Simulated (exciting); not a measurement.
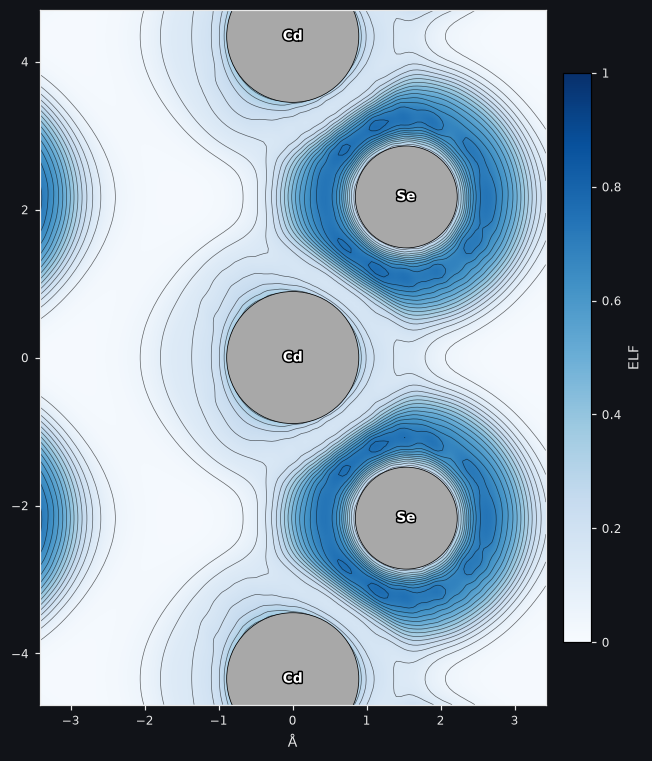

*CdSe. ELF on the (011) plane of the conventional cell. Grey discs cover the atomic cores.*

Space group F-43m; a structure from a database of computed crystals, not necessarily the ambient phase.

Theory: exciting Kohn-Sham DFT of a periodic cell, Xalpha, all-electron LAPW+lo, shipped species files in exciting.

The calculation treats all electrons.

```
Cd Se
1.0
     6.14054    0.00000    0.00000
     0.00000    0.00000   -6.14054
     0.00000    6.14054    0.00000
Cd Se
4 4
Direct
  0.50000 0.50000 0.00000
  0.00000 0.50000 0.50000
  0.00000 0.00000 0.00000
  0.50000 0.00000 0.50000
  0.25000 0.75000 0.25000
  0.75000 0.75000 0.75000
  0.75000 0.25000 0.25000
  0.25000 0.25000 0.75000
```

What do the fields say about this system?

Answer. The plane passes through Cd and Se nuclei.
Cd–Se (2.66 Å): the ELF peaks at about 0.75 in the valence shell of Se, 1.0 Å from its nucleus, and drops to about 0.15 between the two atoms.

Timing: the exciting run behind this (2 atoms in its input) took 2 min of wall time on one thread of Intel Xeon Platinum 8488C (Sapphire Rapids). Launch command: `OMP_NUM_THREADS=1 exciting_smp`. The host was shared, so the time is rough.
